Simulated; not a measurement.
# How the 4d states of Ag change at the (100) surface

A free-standing slab of Ag with (100) faces, 6 atomic layers thick. Calculated with the PBE functional (a plane-wave cutoff of 420 eV and 18 × 18 × 1 k-points). Curves are smoothed (Gaussian, σ = 0.15 eV).

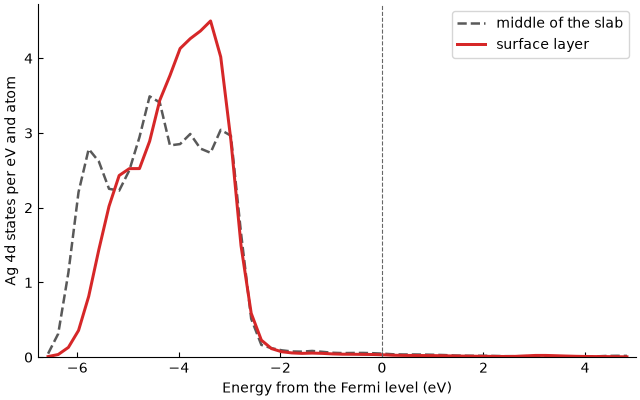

In the range drawn the filled Ag 4d states of a surface atom lie at −4.04 eV on average, those of an atom in the middle of the slab at −4.34 eV. At the Fermi level the surface atom has 0.032 Ag 4d states per eV, the inner one 0.048.

So thin a slab has no true bulk in its middle.

The run (SCF, states at listed k-points and DOS, PBE, Ag, 6 atoms, k-mesh 18×18×1, cutoff 420 eV) took 8 s on 8 threads of Arm Neoverse V2, shared host.
